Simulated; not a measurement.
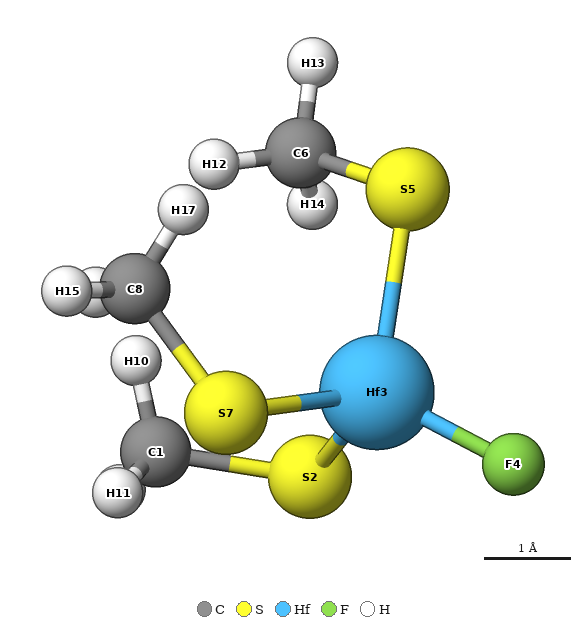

The structure as given in the input (ball-and-stick view, seen at a tilt; atoms are numbered from 1 in the order of the input). Sticks mark near contacts.

Molecular dynamics, with input and output: C₃H₉FHfS₃ (part 1 of 3)

C₃H₉FHfS₃, SMILES C[S][Hf]([F])([S]C)[S]C, computed with RKS r2SCAN/def2-SVP.

The geometry comes from this level: PBE0-D4/def2-TZVP. Figures and captions count atoms from 1; the log counts them from 0 in places.

## The input
```yaml
crystal:
  periodic: [false, false, false]
  atoms:
    - {symbol: C, position_ang: [-1.933670, -1.261206, -0.059818]}
    - {symbol: S, position_ang: [-1.144982, -1.488714, -1.689100]}
    - {symbol: Hf, position_ang: [1.183022, -0.940982, -1.272668]}
    - {symbol: F, position_ang: [2.317621, -1.842057, -2.493377]}
    - {symbol: S, position_ang: [1.435914, 1.465206, -1.471227]}
    - {symbol: C, position_ang: [-0.177429, 2.112815, -0.917898]}
    - {symbol: S, position_ang: [1.704455, -1.565636, 1.014410]}
    - {symbol: C, position_ang: [1.178337, -0.113442, 1.985312]}
    - {symbol: H, position_ang: [-2.986989, -1.513572, -0.177230]}
    - {symbol: H, position_ang: [-1.864538, -0.225097, 0.273045]}
    - {symbol: H, position_ang: [-1.483470, -1.921210, 0.679855]}
    - {symbol: H, position_ang: [-0.359898, 1.876704, 0.130929]}
    - {symbol: H, position_ang: [-0.139394, 3.196469, -1.023640]}
    - {symbol: H, position_ang: [-0.982444, 1.717185, -1.535054]}
    - {symbol: H, position_ang: [1.426908, -0.318396, 3.026054]}
    - {symbol: H, position_ang: [0.101241, 0.040918, 1.913832]}
    - {symbol: H, position_ang: [1.706214, 0.780317, 1.656677]}
basis:
  gaussian: {orbitals: def2-SVP}
hamiltonian: {xc: {name: r2SCAN}}
md: {timestep: 0.5 fs, n_steps: 30, ensemble: nvt_nose_hoover, temperature: 300, initial_velocities: maxwell_boltzmann, seed: 83}
```

Launch command:
```bash
dft run in.yaml --threads 4 --pin off --events-out ev --progress --plain --max-ram 66560MiB --backend cuda --devices 0, --max-vram 37GiB
```

## Log
```
Functional definition: r2SCAN
  name "r2SCAN"
  cite "Furness, Kaplan, Ning, Perdew & Sun, J. Phys. Chem. Lett. 11, 8208 (2020) doi:10.1021/acs.jpclett.0c02405"
  cite "Furness, Kaplan, Ning, Perdew & Sun, J. Phys. Chem. Lett. 11, 9248 (2020) doi:10.1021/acs.jpclett.0c03077"
  parent r2scan
  parameter k0 = 0.174
  parameter k1 = 0.065
  parameter a1 = 4.9479
  exchange = r2scan_x(k0 = k0, k1 = k1, a1 = a1)
  correlation = r2scan_c
2073 factors; their error is unknown
mean field evaluation 1: about -39762.0518 eV, gradient 7.3e1 eV
mean field evaluation 2: about -39728.4207 eV, gradient 1.5e2 eV
mean field evaluation 4: about -39774.1109 eV, gradient 1.1e1 eV
mean field evaluation 8: about -39774.4491 eV, gradient 4.2e-1 eV
mean field evaluation 16: about -39774.3052 eV, gradient 2.5e-3 eV
mean field -39774.30520945 eV, -1461.6787564550 hartree, gradient 2.5e-5 eV, S^2 0.000000; 0 other end points of the search recorded, 0 dependent functions left out
the calculation of the forces begins
reference -39774.30523347 eV, -1461.6787573375 hartree; 48, 48 occupied and 139, 139 virtual orbitals, 2073 factors
md step     0: t =     0.00 fs  T =   300.0 K  F+E_penalty+E_count = -39774.30520945 eV  E_kin = 0.581670 eV  conserved = -39773.72353946 eV  (32 SCF iters)
these checks for a lower state are left out or cut short: starts, cluster_reference, orbital_swaps, neighbouring_geometries, increment
2073 factors; their error is unknown
mean field -39774.29563217 eV, -1461.6784044962 hartree, gradient 9.2e-6 eV, S^2 0.000000; 0 other end points of the search recorded, 0 dependent functions left out
the calculation of the forces begins
reference -39774.29565617 eV, -1461.6784053784 hartree; 48, 48 occupied and 139, 139 virtual orbitals, 2073 factors
md step     1: t =     0.50 fs  T =   295.2 K  F+E_penalty+E_count = -39774.29563217 eV  E_kin = 0.572276 eV  conserved = -39773.72335597 eV  (33 SCF iters)
[... from here on the SCF iterations and repeated set-up lines of each step are left out, up to the last step ...]
md step     2: t =     1.00 fs  T =   277.5 K  F+E_penalty+E_count = -39774.26080975 eV  E_kin = 0.538032 eV  conserved = -39773.72277827 eV  (34 SCF iters)
md step     3: t =     1.50 fs  T =   251.4 K  F+E_penalty+E_count = -39774.20947653 eV  E_kin = 0.487424 eV  conserved = -39773.72205620 eV  (34 SCF iters)
md step     4: t =     2.00 fs  T =   222.4 K  F+E_penalty+E_count = -39774.15273956 eV  E_kin = 0.431307 eV  conserved = -39773.72144155 eV  (34 SCF iters)
md step     5: t =     2.50 fs  T =   195.5 K  F+E_penalty+E_count = -39774.10020833 eV  E_kin = 0.379144 eV  conserved = -39773.72108406 eV  (34 SCF iters)
md step     6: t =     3.00 fs  T =   173.6 K  F+E_penalty+E_count = -39774.05761410 eV  E_kin = 0.336655 eV  conserved = -39773.72099446 eV  (34 SCF iters)
md step     7: t =     3.50 fs  T =   157.6 K  F+E_penalty+E_count = -39774.02652192 eV  E_kin = 0.305493 eV  conserved = -39773.72108441 eV  (34 SCF iters)
md step     8: t =     4.00 fs  T =   146.7 K  F+E_penalty+E_count = -39774.00558152 eV  E_kin = 0.284417 eV  conserved = -39773.72124652 eV  (34 SCF iters)
md step     9: t =     4.50 fs  T =   139.7 K  F+E_penalty+E_count = -39773.99215914 eV  E_kin = 0.270860 eV  conserved = -39773.72141262 eV  (34 SCF iters)
md step    10: t =     5.00 fs  T =   135.2 K  F+E_penalty+E_count = -39773.98346878 eV  E_kin = 0.262059 eV  conserved = -39773.72156026 eV  (34 SCF iters)
md step    11: t =     5.50 fs  T =   131.8 K  F+E_penalty+E_count = -39773.97705228 eV  E_kin = 0.255563 eV  conserved = -39773.72168289 eV  (34 SCF iters)
md step    12: t =     6.00 fs  T =   128.7 K  F+E_penalty+E_count = -39773.97101141 eV  E_kin = 0.249501 eV  conserved = -39773.72175400 eV  (34 SCF iters)
md step    13: t =     6.50 fs  T =   125.4 K  F+E_penalty+E_count = -39773.96447657 eV  E_kin = 0.243057 eV  conserved = -39773.72171833 eV  (34 SCF iters)
md step    14: t =     7.00 fs  T =   122.4 K  F+E_penalty+E_count = -39773.95841799 eV  E_kin = 0.237255 eV  conserved = -39773.72152275 eV  (34 SCF iters)
md step    15: t =     7.50 fs  T =   121.5 K  F+E_penalty+E_count = -39773.95632756 eV  E_kin = 0.235577 eV  conserved = -39773.72117677 eV  (34 SCF iters)
md step    16: t =     8.00 fs  T =   125.6 K  F+E_penalty+E_count = -39773.96388991 eV  E_kin = 0.243587 eV  conserved = -39773.72080457 eV  (34 SCF iters)
md step    17: t =     8.50 fs  T =   137.7 K  F+E_penalty+E_count = -39773.98693584 eV  E_kin = 0.266893 eV  conserved = -39773.72063210 eV  (34 SCF iters)
md step    18: t =     9.00 fs  T =   158.8 K  F+E_penalty+E_count = -39774.02800072 eV  E_kin = 0.307830 eV  conserved = -39773.72086617 eV  (34 SCF iters)
md step    19: t =     9.50 fs  T =   187.0 K  F+E_penalty+E_count = -39774.08331445 eV  E_kin = 0.362611 eV  conserved = -39773.72153002 eV  (34 SCF iters)
md step    20: t =    10.00 fs  T =   217.2 K  F+E_penalty+E_count = -39774.14258151 eV  E_kin = 0.421171 eV  conserved = -39773.72239840 eV  (34 SCF iters)
md step    21: t =    10.50 fs  T =   242.7 K  F+E_penalty+E_count = -39774.19241750 eV  E_kin = 0.470482 eV  conserved = -39773.72311388 eV  (34 SCF iters)
md step    22: t =    11.00 fs  T =   257.7 K  F+E_penalty+E_count = -39774.22173107 eV  E_kin = 0.499727 eV  conserved = -39773.72339376 eV  (34 SCF iters)
md step    23: t =    11.50 fs  T =   260.2 K  F+E_penalty+E_count = -39774.22600750 eV  E_kin = 0.504444 eV  conserved = -39773.72317513 eV  (34 SCF iters)
md step    24: t =    12.00 fs  T =   251.4 K  F+E_penalty+E_count = -39774.20831990 eV  E_kin = 0.487534 eV  conserved = -39773.72262098 eV  (34 SCF iters)
md step    25: t =    12.50 fs  T =   235.7 K  F+E_penalty+E_count = -39774.17696873 eV  E_kin = 0.457022 eV  conserved = -39773.72199904 eV  (34 SCF iters)
md step    26: t =    13.00 fs  T =   217.7 K  F+E_penalty+E_count = -39774.14144751 eV  E_kin = 0.422165 eV  conserved = -39773.72154105 eV  (34 SCF iters)
md step    27: t =    13.50 fs  T =   201.2 K  F+E_penalty+E_count = -39774.10890281 eV  E_kin = 0.390017 eV  conserved = -39773.72134054 eV  (34 SCF iters)
md step    28: t =    14.00 fs  T =   187.7 K  F+E_penalty+E_count = -39774.08260345 eV  E_kin = 0.363895 eV  conserved = -39773.72135187 eV  (34 SCF iters)
md step    29: t =    14.50 fs  T =   177.3 K  F+E_penalty+E_count = -39774.06250088 eV  E_kin = 0.343862 eV  conserved = -39773.72146602 eV  (34 SCF iters)
these checks for a lower state are left out or cut short: starts, cluster_reference, orbital_swaps, neighbouring_geometries, increment
2073 factors; their error is unknown
mean field -39774.04681223 eV, -1461.6692605322 hartree, gradient 1.4e-5 eV, S^2 0.000000; 0 other end points of the search recorded, 0 dependent functions left out
the calculation of the forces begins
reference -39774.04683621 eV, -1461.6692614134 hartree; 48, 48 occupied and 139, 139 virtual orbitals, 2073 factors
2073 factors; their error is unknown
mean field evaluation 256: about -39762.7653 eV, gradient 7.0e1 eV
mean field -39774.04681223 eV, -1461.6692605322 hartree, gradient 1.4e-5 eV, S^2 0.000000; 1 other end points of the search recorded, 0 dependent functions left out
the calculation of the forces begins
reference -39774.04683621 eV, -1461.6692614134 hartree; 48, 48 occupied and 139, 139 virtual orbitals, 2073 factors
md step    30: t =    15.00 fs  T =   169.3 K  F+E_penalty+E_count = -39774.04681223 eV  E_kin = 0.328226 eV  conserved = -39773.72159528 eV  (33 SCF iters)
```

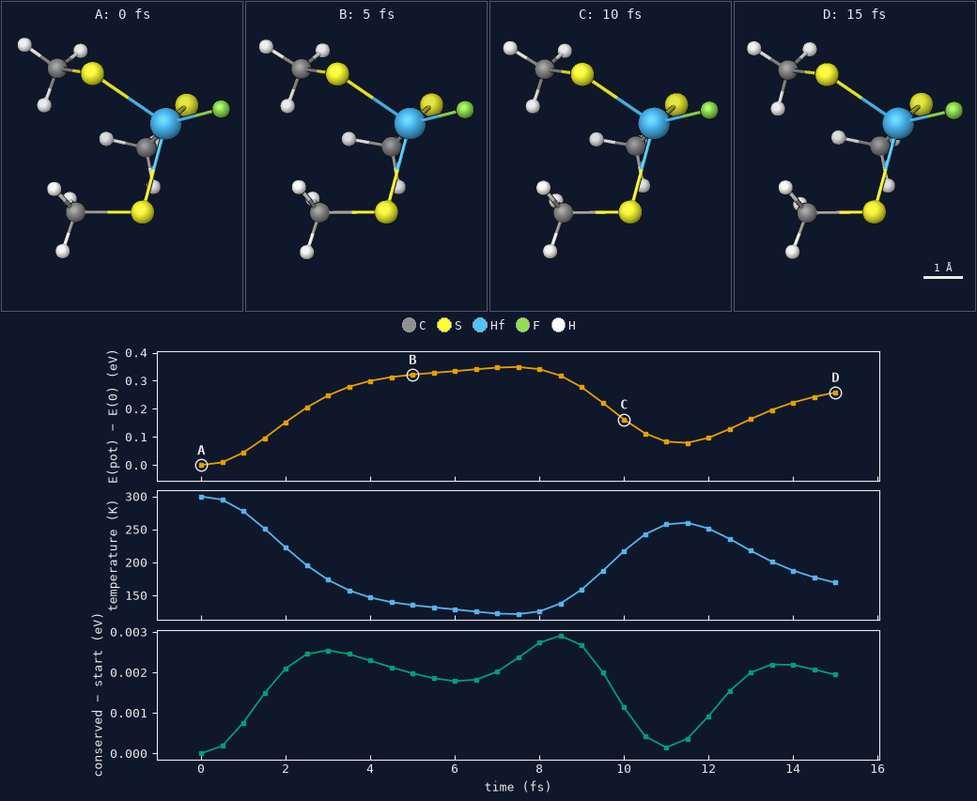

Frames of the molecular dynamics (ball-and-stick, seen at a tilt) above the curves, on which the letters mark them. The trajectory kept here has 31 frames over 15 fs. The temperature starts at 300 K, ranges from 122 to 300 K and averages 197 K over the second half. The potential energy ends 0.258 eV above its first value. The conserved quantity stays within 0.0029 eV. After an unweighted best fit of the last frame on the first, the root-mean-square displacement is 0.09 Å, and H13 has moved furthest (0.17 Å).

```
Total energy: -39774.04683621 eV, -1461.6692614134 hartree
Atom 0 at    -1.961948    -1.307758    -0.042792 Å, force    -0.252587    -0.809144     0.447278 eV/Å
Atom 1 at    -1.147109    -1.527878    -1.667595 Å, force    -0.071626     0.101562    -0.076827 eV/Å
Atom 2 at     1.186370    -0.935989    -1.262025 Å, force    -0.534331     0.638581    -0.783498 eV/Å
Atom 3 at     2.280449    -1.824919    -2.514397 Å, force     0.431074    -0.367827    -0.373302 eV/Å
Atom 4 at     1.474296     1.479848    -1.503976 Å, force     0.311551    -0.346510    -0.101874 eV/Å
Atom 5 at    -0.130609     2.151866    -0.923890 Å, force    -0.266072    -1.121951     0.686130 eV/Å
Atom 6 at     1.691303    -1.549303     0.961063 Å, force     0.317895    -0.347278     1.041529 eV/Å
Atom 7 at     1.117560    -0.149742     2.017095 Å, force     0.246948     0.432228    -0.336231 eV/Å
Atom 8 at    -3.016299    -1.644513    -0.124874 Å, force     0.325850     0.002876    -0.132559 eV/Å
Atom 9 at    -2.011063    -0.259279     0.265251 Å, force     0.213191     0.230791     0.121060 eV/Å
Atom 10 at    -1.461889    -1.952169     0.724257 Å, force    -0.263067     0.528972    -0.340629 eV/Å
Atom 11 at    -0.313775     1.761141     0.156782 Å, force     0.143531     1.384539    -1.468853 eV/Å
Atom 12 at    -0.014724     3.233132    -1.124969 Å, force    -0.434927    -0.152410     0.816071 eV/Å
Atom 13 at    -0.938654     1.746427    -1.565088 Å, force     0.126079     0.210492     0.156489 eV/Å
Atom 14 at     1.323320    -0.460392     3.059542 Å, force    -0.194928     0.238148    -0.240844 eV/Å
Atom 15 at     0.028418     0.003850     1.851197 Å, force     0.396746     0.057465     0.299525 eV/Å
Atom 16 at     1.698565     0.780425     1.758177 Å, force    -0.495327    -0.680532     0.286535 eV/Å
Dipole moment:    -0.531100     0.417488     0.684603 e Å
```

## Trajectory as extended XYZ (Å, eV, eV/Å), 27 of the 31 frames kept, from step=0 to step=30
```
17
Properties=species:S:1:pos:R:3:forces:R:3 step=0 time_fs=0.0 energy=-39774.30521 temperature=300.0
C    -1.9337   -1.2612   -0.0598    0.0310  -0.0155  -0.0952
S    -1.1450   -1.4887   -1.6891    0.0005  -0.0561  -0.2811
Hf    1.1830   -0.9410   -1.2727   -0.0707   0.0567   0.0761
F     2.3176   -1.8421   -2.4934    0.2410  -0.1916  -0.2595
S     1.4359    1.4652   -1.4712    0.2707   0.0241  -0.0888
C    -0.1774    2.1128   -0.9179    0.0933  -0.0222  -0.0312
S     1.7045   -1.5656    1.0144    0.1011  -0.2648  -0.0324
C     1.1783   -0.1134    1.9853    0.0317  -0.0864  -0.0411
H    -2.9870   -1.5136   -0.1772   -0.3195  -0.0679  -0.0028
H    -1.8645   -0.2251    0.2730   -0.0033   0.3313   0.1290
H    -1.4835   -1.9212    0.6799    0.1238  -0.2137   0.2573
H    -0.3599    1.8767    0.1309   -0.0817  -0.0519   0.3417
H    -0.1394    3.1965   -1.0236   -0.0196   0.3257  -0.0191
H    -0.9824    1.7172   -1.5351   -0.2788  -0.1077  -0.1944
H     1.4269   -0.3184    3.0261    0.0610  -0.0320   0.3195
H     0.1012    0.0409    1.9138   -0.3482   0.0682   0.0048
H     1.7062    0.7803    1.6567    0.1676   0.3037  -0.0825
17
Properties=species:S:1:pos:R:3:forces:R:3 step=1 time_fs=0.5 energy=-39774.29563 temperature=295.2
C    -1.9350   -1.2612   -0.0602    0.0728  -0.6158  -0.0206
S    -1.1452   -1.4901   -1.6880    0.0247  -0.0422  -0.2996
Hf    1.1832   -0.9409   -1.2723   -0.1337   0.0989   0.0742
F     2.3155   -1.8408   -2.4932    0.2743  -0.2183  -0.2919
S     1.4368    1.4655   -1.4723    0.2784   0.0606  -0.0760
C    -0.1726    2.1124   -0.9212   -0.1000  -0.2089   0.6414
S     1.7038   -1.5648    1.0121    0.1168  -0.2716   0.0259
C     1.1772   -0.1166    1.9857    0.0573   0.2546  -0.1518
H    -2.9886   -1.5222   -0.1801   -0.2304  -0.0341   0.0336
H    -1.8648   -0.2375    0.2734   -0.0019   0.7339   0.2277
H    -1.4755   -1.9239    0.6835   -0.0206  -0.0620   0.0685
H    -0.3678    1.8944    0.1468    0.0384  -0.0923  -0.1928
H    -0.1521    3.1925   -1.0057    0.0813   0.5596  -0.1634
H    -0.9804    1.7223   -1.5360   -0.3091  -0.1516  -0.2053
H     1.4170   -0.3160    3.0281    0.1097  -0.0801   0.3589
H     0.0982    0.0418    1.9163   -0.2812   0.0475  -0.0257
H     1.7062    0.7896    1.6612    0.0232   0.0219  -0.0031
17
Properties=species:S:1:pos:R:3:forces:R:3 step=2 time_fs=1.0 energy=-39774.26081 temperature=277.5
C    -1.9363   -1.2613   -0.0605    0.0981  -1.1690   0.0534
S    -1.1453   -1.4914   -1.6869    0.0474  -0.0285  -0.3163
Hf    1.1834   -0.9408   -1.2719   -0.1957   0.1404   0.0716
F     2.3134   -1.8395   -2.4931    0.3067  -0.2444  -0.3234
S     1.4377    1.4659   -1.4734    0.2876   0.0963  -0.0642
C    -0.1679    2.1120   -0.9244   -0.3099  -0.3215   1.2186
S     1.7031   -1.5639    1.0098    0.1322  -0.2779   0.0849
C     1.1760   -0.1197    1.9861    0.0613   0.5793  -0.2228
H    -2.9908   -1.5308   -0.1830   -0.1238   0.0065   0.0718
H    -1.8650   -0.2481    0.2743   -0.0032   1.0884   0.3154
H    -1.4676   -1.9267    0.6874   -0.1622   0.0840  -0.1126
H    -0.3755    1.9119    0.1622    0.1547  -0.1565  -0.6657
H    -0.1647    3.1898   -0.9881    0.1745   0.7299  -0.2927
H    -0.9791    1.7270   -1.5374   -0.3128  -0.1812  -0.1960
H     1.4074   -0.3139    3.0311    0.1492  -0.1204   0.3638
H     0.0946    0.0427    1.9186   -0.1916   0.0236  -0.0544
H     1.7063    0.7989    1.6658   -0.1125  -0.2489   0.0685
```

The run behind this (17 atoms in its input) took 97 s of wall time on one NVIDIA H100 GPU, with 4 threads of AMD EPYC 7R13. The host and GPU were shared with other jobs. The program was a development build.
